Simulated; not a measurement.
# Molecular dynamics, with input and output: CH7BSi2 (part 1 of 2)

CH7BSi2, computed with RKS r2SCAN/def2-SVP.

The geometry comes from this level: PBE0-D4/def2-TZVP. Figures and captions count atoms from 1; the log counts them from 0 in places.

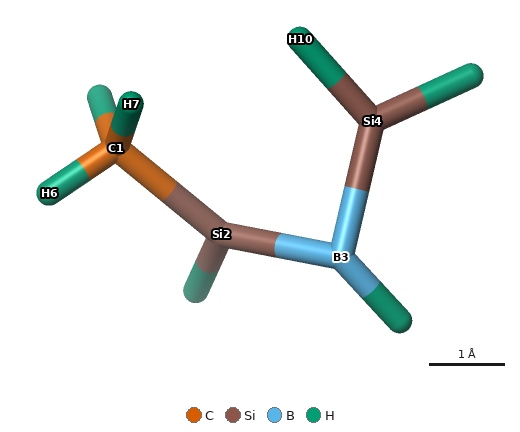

*The input geometry (stick view, seen at a tilt; atoms are numbered from 1 in the order of the input).*

Bond lengths as drawn: B–H 1.19 Å, B–Si 1.87 to 1.88 Å, C–H 1.09 Å, C–Si 1.87 Å and H–Si 1.49 Å.

**Input**
```yaml
crystal:
  periodic: [false, false, false]
  atoms:
    - {symbol: C, position_ang: [-1.190501, 1.117000, -0.618815]}
    - {symbol: Si, position_ang: [-0.748783, -0.188767, 0.641530]}
    - {symbol: B, position_ang: [0.908180, -0.541069, 1.456575]}
    - {symbol: Si, position_ang: [1.742320, -0.719059, -0.208683]}
    - {symbol: H, position_ang: [-1.657647, 0.678509, -1.503179]}
    - {symbol: H, position_ang: [-1.919652, 1.795623, -0.164564]}
    - {symbol: H, position_ang: [-0.322431, 1.701063, -0.923176]}
    - {symbol: H, position_ang: [-1.981904, -0.952605, 0.992515]}
    - {symbol: H, position_ang: [1.050426, -1.333200, 2.335130]}
    - {symbol: H, position_ang: [1.517157, 0.192466, -1.359580]}
    - {symbol: H, position_ang: [2.668333, -1.806961, -0.627256]}
basis:
  gaussian: {orbitals: def2-SVP}
hamiltonian: {xc: {name: r2SCAN}}
md: {timestep: 0.5 fs, n_steps: 20, ensemble: nvt_nose_hoover, temperature: 1000, initial_velocities: maxwell_boltzmann, seed: 743}
```

Run on 2 threads of Arm Neoverse V1, 23 GiB of memory available, shared host.

Launch command:
```bash
dft run in.yaml --threads 2 --pin off --events-out ev --progress --plain --max-ram 4352MiB
```

**Output**
```
Functional definition: r2SCAN
  name "r2SCAN"
  cite "Furness, Kaplan, Ning, Perdew & Sun, J. Phys. Chem. Lett. 11, 8208 (2020) doi:10.1021/acs.jpclett.0c02405"
  cite "Furness, Kaplan, Ning, Perdew & Sun, J. Phys. Chem. Lett. 11, 9248 (2020) doi:10.1021/acs.jpclett.0c03077"
  parent r2scan
  parameter k0 = 0.174
  parameter k1 = 0.065
  parameter a1 = 4.9479
  exchange = r2scan_x(k0 = k0, k1 = k1, a1 = a1)
  correlation = r2scan_c
1110 factors; their error is unknown
mean field evaluation 1: about -17562.1913 eV, gradient 5.7e1 eV
mean field evaluation 2: about -17552.0799 eV, gradient 7.2e1 eV
mean field evaluation 4: about -17571.6293 eV, gradient 8.1e0 eV
mean field evaluation 8: about -17571.8811 eV, gradient 1.3e-1 eV
mean field evaluation 16: about -17571.8030 eV, gradient 1.8e-4 eV
mean field -17571.80300132 eV, -645.7518497026 hartree, gradient 4.0e-5 eV, S^2 0.000000; 0 other end points of the search recorded, 0 dependent functions left out
the calculation of the forces begins
reference -17571.80301219 eV, -645.7518501020 hartree; 23, 23 occupied and 76, 76 virtual orbitals, 1110 factors
md step     0: t =     0.00 fs  T =  1000.0 K  F+E_penalty+E_count = -17571.80300132 eV  E_kin = 1.163340 eV  conserved = -17570.63966133 eV  (28 SCF iters)
these checks for a lower state are left out or cut short: starts, cluster_reference, orbital_swaps, neighbouring_geometries, increment
1110 factors; their error is unknown
mean field -17571.77439548 eV, -645.7507984576 hartree, gradient 2.2e-5 eV, S^2 0.000000; 0 other end points of the search recorded, 0 dependent functions left out
[... from here on the field's lines of each further geometry are left out, up to the last ...]
md step     1: t =     0.50 fs  T =   975.7 K  F+E_penalty+E_count = -17571.77439548 eV  E_kin = 1.135096 eV  conserved = -17570.63929996 eV  (30 SCF iters)
md step     2: t =     1.00 fs  T =   909.6 K  F+E_penalty+E_count = -17571.69652091 eV  E_kin = 1.058202 eV  conserved = -17570.63832046 eV  (30 SCF iters)
md step     3: t =     1.50 fs  T =   814.9 K  F+E_penalty+E_count = -17571.58501430 eV  E_kin = 0.948046 eV  conserved = -17570.63697673 eV  (30 SCF iters)
md step     4: t =     2.00 fs  T =   709.9 K  F+E_penalty+E_count = -17571.46141493 eV  E_kin = 0.825872 eV  conserved = -17570.63556497 eV  (30 SCF iters)
md step     5: t =     2.50 fs  T =   613.7 K  F+E_penalty+E_count = -17571.34830193 eV  E_kin = 0.713938 eV  conserved = -17570.63440842 eV  (30 SCF iters)
md step     6: t =     3.00 fs  T =   541.9 K  F+E_penalty+E_count = -17571.26414901 eV  E_kin = 0.630446 eV  conserved = -17570.63378107 eV  (30 SCF iters)
md step     7: t =     3.50 fs  T =   503.2 K  F+E_penalty+E_count = -17571.21905396 eV  E_kin = 0.585366 eV  conserved = -17570.63380914 eV  (30 SCF iters)
md step     8: t =     4.00 fs  T =   497.3 K  F+E_penalty+E_count = -17571.21277519 eV  E_kin = 0.578527 eV  conserved = -17570.63442538 eV  (30 SCF iters)
md step     9: t =     4.50 fs  T =   516.3 K  F+E_penalty+E_count = -17571.23573555 eV  E_kin = 0.600574 eV  conserved = -17570.63541043 eV  (30 SCF iters)
md step    10: t =     5.00 fs  T =   546.9 K  F+E_penalty+E_count = -17571.27237742 eV  E_kin = 0.636226 eV  conserved = -17570.63649072 eV  (30 SCF iters)
md step    11: t =     5.50 fs  T =   574.6 K  F+E_penalty+E_count = -17571.30544348 eV  E_kin = 0.668469 eV  conserved = -17570.63742438 eV  (30 SCF iters)
md step    12: t =     6.00 fs  T =   586.6 K  F+E_penalty+E_count = -17571.31990323 eV  E_kin = 0.682457 eV  conserved = -17570.63802436 eV  (30 SCF iters)
md step    13: t =     6.50 fs  T =   574.8 K  F+E_penalty+E_count = -17571.30608588 eV  E_kin = 0.668666 eV  conserved = -17570.63814050 eV  (30 SCF iters)
md step    14: t =     7.00 fs  T =   537.5 K  F+E_penalty+E_count = -17571.26209940 eV  E_kin = 0.625280 eV  conserved = -17570.63768986 eV  (31 SCF iters)
md step    15: t =     7.50 fs  T =   480.8 K  F+E_penalty+E_count = -17571.19502329 eV  E_kin = 0.559303 eV  conserved = -17570.63674196 eV  (31 SCF iters)
md step    16: t =     8.00 fs  T =   417.0 K  F+E_penalty+E_count = -17571.11959174 eV  E_kin = 0.485155 eV  conserved = -17570.63560551 eV  (31 SCF iters)
md step    17: t =     8.50 fs  T =   360.9 K  F+E_penalty+E_count = -17571.05331812 eV  E_kin = 0.419880 eV  conserved = -17570.63474680 eV  (31 SCF iters)
md step    18: t =     9.00 fs  T =   323.6 K  F+E_penalty+E_count = -17571.00948835 eV  E_kin = 0.376447 eV  conserved = -17570.63448625 eV  (29 SCF iters)
md step    19: t =     9.50 fs  T =   308.8 K  F+E_penalty+E_count = -17570.99236984 eV  E_kin = 0.359190 eV  conserved = -17570.63476392 eV  (30 SCF iters)
the calculation of the forces begins
reference -17570.99788466 eV, -645.7222622112 hartree; 23, 23 occupied and 76, 76 virtual orbitals, 1110 factors
1110 factors; their error is unknown
mean field evaluation 192: about -17570.9979 eV, gradient 1.7e-3 eV
mean field -17570.99787375 eV, -645.7222618103 hartree, gradient 2.5e-5 eV, S^2 0.000000; 1 other end points of the search recorded, 0 dependent functions left out
the calculation of the forces begins
reference -17570.99788466 eV, -645.7222622112 hartree; 23, 23 occupied and 76, 76 virtual orbitals, 1110 factors
md step    20: t =    10.00 fs  T =   313.2 K  F+E_penalty+E_count = -17570.99787375 eV  E_kin = 0.364344 eV  conserved = -17570.63526193 eV  (29 SCF iters)
```

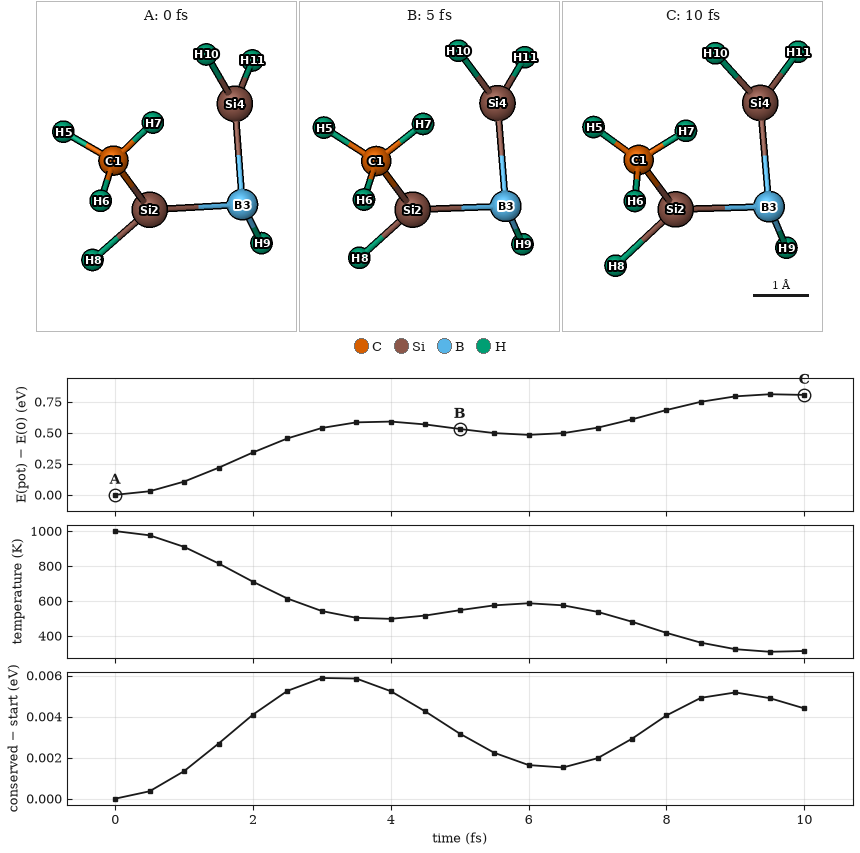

*Frames of the molecular dynamics (ball-and-stick, seen at a tilt) above the curves, on which the letters mark them.*

The trajectory kept here has 21 frames over 10 fs. The temperature starts at 1000 K, ranges from 309 to 1000 K and averages 457 K over the second half. The potential energy ends 0.805 eV above its first value. The conserved quantity stays within 0.0059 eV. After an unweighted best fit of the last frame on the first, the root-mean-square displacement is 0.24 Å, and H10 has moved furthest (0.45 Å).

```
Total energy: -17570.99788466 eV, -645.7222622112 hartree
Atom 0 at    -1.192089     1.083445    -0.633475 Å, force    -0.258035     0.874765     1.950533 eV/Å
Atom 1 at    -0.747734    -0.185113     0.638737 Å, force    -2.336327    -1.991852     0.400020 eV/Å
Atom 2 at     0.895143    -0.520888     1.497593 Å, force     0.492316    -0.846951    -0.302159 eV/Å
Atom 3 at     1.739014    -0.720180    -0.224269 Å, force     1.199311    -0.741953     0.680788 eV/Å
Atom 4 at    -1.650249     1.133640    -1.583929 Å, force    -0.653276    -1.118799    -1.554017 eV/Å
Atom 5 at    -1.797794     1.839390    -0.090962 Å, force     0.032526    -0.119943     0.341411 eV/Å
Atom 6 at    -0.253350     1.566376    -0.710594 Å, force     1.475501     1.051755    -0.477751 eV/Å
Atom 7 at    -2.059491    -1.060042     1.073524 Å, force     1.278137     0.968782    -0.432140 eV/Å
Atom 8 at     1.003430    -1.394784     2.410261 Å, force     0.017635     1.076938    -0.835390 eV/Å
Atom 9 at     1.311525    -0.113869    -1.501225 Å, force    -0.064849     0.395070    -0.140990 eV/Å
Atom 10 at     3.021849    -1.582968    -0.600292 Å, force    -1.182941     0.452188     0.369696 eV/Å
Dipole moment:    -0.224941     0.282023    -0.308656 e Å
```

**Trajectory as extended XYZ (Å, eV, eV/Å), 21 frames, from step=0 to step=20**
```
11
Properties=species:S:1:pos:R:3:forces:R:3 step=0 time_fs=0.0 energy=-17571.80300 temperature=1000.0
C    -1.1905    1.1170   -0.6188    0.0545  -0.1387   0.1166
Si   -0.7488   -0.1888    0.6415   -0.0244  -0.0005   0.0410
B     0.9082   -0.5411    1.4566    0.0291   0.1826   0.0285
Si    1.7423   -0.7191   -0.2087    0.0565   0.0194  -0.0343
H    -1.6576    0.6785   -1.5032   -0.1471  -0.1052  -0.2682
H    -1.9197    1.7956   -0.1646   -0.2061   0.1849   0.1144
H    -0.3224    1.7011   -0.9232    0.2393   0.1905  -0.0976
H    -1.9819   -0.9526    0.9925   -0.1097  -0.0741   0.0218
H     1.0504   -1.3332    2.3351    0.0414  -0.2120   0.2321
H     1.5172    0.1925   -1.3596   -0.0137   0.0646  -0.1127
H     2.6683   -1.8070   -0.6273    0.0801  -0.1114  -0.0417
11
Properties=species:S:1:pos:R:3:forces:R:3 step=1 time_fs=0.5 energy=-17571.77440 temperature=975.7
C    -1.1915    1.1124   -0.6171    0.6462   0.3438  -0.2969
Si   -0.7492   -0.1886    0.6416    0.3237   0.1395  -0.0630
B     0.9072   -0.5412    1.4610    0.0035   0.4649  -0.4278
Si    1.7426   -0.7198   -0.2095   -0.1753   0.3496   0.0063
H    -1.6699    0.7179   -1.5192   -0.0345  -0.2163  -0.1829
H    -1.9185    1.7955   -0.1717   -0.1990   0.2776   0.2376
H    -0.2962    1.7024   -0.9179   -0.4125  -0.1874   0.1186
H    -1.9587   -0.9411    0.9882   -0.5199  -0.3339   0.1483
H     1.0449   -1.3268    2.3252    0.0973  -0.4665   0.5406
H     1.5046    0.1809   -1.3783    0.0074  -0.0140   0.0357
H     2.6761   -1.7806   -0.6223    0.2632  -0.3572  -0.1166
11
Properties=species:S:1:pos:R:3:forces:R:3 step=2 time_fs=1.0 energy=-17571.69652 temperature=909.6
C    -1.1924    1.1078   -0.6154    1.0766   0.7499  -0.7139
Si   -0.7497   -0.1885    0.6416    0.6945   0.2964  -0.1723
B     0.9063   -0.5412    1.4652   -0.0180   0.7340  -0.8607
Si    1.7428   -0.7205   -0.2103   -0.4098   0.6632   0.0422
H    -1.6822    0.7567   -1.5356    0.1115  -0.3043  -0.0322
H    -1.9179    1.7961   -0.1783   -0.1705   0.3442   0.3468
H    -0.2710    1.7034   -0.9123   -0.9626  -0.4887   0.2852
H    -1.9368   -0.9305    0.9842   -0.9503  -0.6070   0.2812
H     1.0396   -1.3214    2.3165    0.1485  -0.7087   0.8305
H     1.4921    0.1692   -1.3969    0.0307  -0.0878   0.1823
H     2.6844   -1.7551   -0.6177    0.4494  -0.5913  -0.1891
11
Properties=species:S:1:pos:R:3:forces:R:3 step=3 time_fs=1.5 energy=-17571.58501 temperature=814.9
C    -1.1931    1.1034   -0.6138    1.3370   1.0933  -1.1128
Si   -0.7501   -0.1883    0.6416    1.0565   0.4528  -0.2790
B     0.9053   -0.5411    1.4693   -0.0302   0.9621  -1.2378
Si    1.7430   -0.7212   -0.2111   -0.6308   0.9410   0.0717
H    -1.6942    0.7948   -1.5522    0.2794  -0.3821   0.1675
H    -1.9177    1.7975   -0.1840   -0.1177   0.3774   0.4370
H    -0.2480    1.7032   -0.9060   -1.3936  -0.7081   0.4018
H    -1.9172   -0.9213    0.9809   -1.3702  -0.8742   0.4116
H     1.0346   -1.3178    2.3099    0.1907  -0.9113   1.0718
H     1.4797    0.1574   -1.4151    0.0548  -0.1531   0.3214
H     2.6939   -1.7310   -0.6135    0.6242  -0.7978  -0.2534
11
Properties=species:S:1:pos:R:3:forces:R:3 step=4 time_fs=2.0 energy=-17571.46142 temperature=709.9
C    -1.1935    1.0992   -0.6125    1.4439   1.3929  -1.4722
Si   -0.7504   -0.1881    0.6416    1.3694   0.5852  -0.3726
B     0.9044   -0.5407    1.4732   -0.0287   1.1215  -1.5278
Si    1.7432   -0.7218   -0.2119   -0.8204   1.1646   0.0917
H    -1.7056    0.8320   -1.5683    0.4545  -0.4608   0.3929
H    -1.9177    1.7999   -0.1887   -0.0405   0.3738   0.5053
H    -0.2284    1.7012   -0.8988   -1.7069  -0.8509   0.4737
H    -1.9008   -0.9142    0.9785   -1.7407  -1.1107   0.5281
H     1.0301   -1.3164    2.3058    0.2197  -1.0469   1.2358
H     1.4674    0.1452   -1.4325    0.0787  -0.2073   0.4482
H     2.7048   -1.7089   -0.6099    0.7711  -0.9613  -0.3030
11
Properties=species:S:1:pos:R:3:forces:R:3 step=5 time_fs=2.5 energy=-17571.34830 temperature=613.7
C    -1.1936    1.0953   -0.6115    1.4245   1.6619  -1.7730
Si   -0.7505   -0.1878    0.6415    1.5893   0.6673  -0.4416
B     0.9034   -0.5401    1.4766   -0.0103   1.1904  -1.7079
Si    1.7433   -0.7222   -0.2127   -0.9613   1.3195   0.0992
H    -1.7158    0.8681   -1.5835    0.6221  -0.5470   0.6192
H    -1.9179    1.8031   -0.1922    0.0574   0.3346   0.5514
H    -0.2129    1.6973   -0.8904   -1.9104  -0.9260   0.5070
H    -1.8886   -0.9097    0.9774   -2.0193  -1.2890   0.6178
H     1.0261   -1.3174    2.3046    0.2327  -1.0940   1.3010
H     1.4553    0.1325   -1.4488    0.1012  -0.2490   0.5592
H     2.7176   -1.6890   -0.6070    0.8740  -1.0687  -0.3324
11
Properties=species:S:1:pos:R:3:forces:R:3 step=6 time_fs=3.0 energy=-17571.26415 temperature=541.9
C    -1.1934    1.0917   -0.6108    1.3068   1.9044  -2.0001
Si   -0.7506   -0.1875    0.6415    1.6786   0.6758  -0.4755
B     0.9024   -0.5392    1.4797    0.0254   1.1591  -1.7688
Si    1.7433   -0.7226   -0.2135   -1.0395   1.3971   0.0925
H    -1.7246    0.9029   -1.5972    0.7695  -0.6426   0.8248
H    -1.9179    1.8071   -0.1944    0.1697   0.2648   0.5772
H    -0.2020    1.6911   -0.8809   -2.0122  -0.9411   0.5074
H    -1.8812   -0.9083    0.9779   -2.1691  -1.3851   0.6695
H     1.0227   -1.3211    2.3066    0.2295  -1.0430   1.2592
H     1.4435    0.1192   -1.4638    0.1214  -0.2772   0.6518
H     2.7325   -1.6717   -0.6050    0.9198  -1.1121  -0.3380
```

Timing: the run behind this (11 atoms in its input) took 69 s on 2 threads of Arm Neoverse V1. The machine was shared, and the program was a development build.
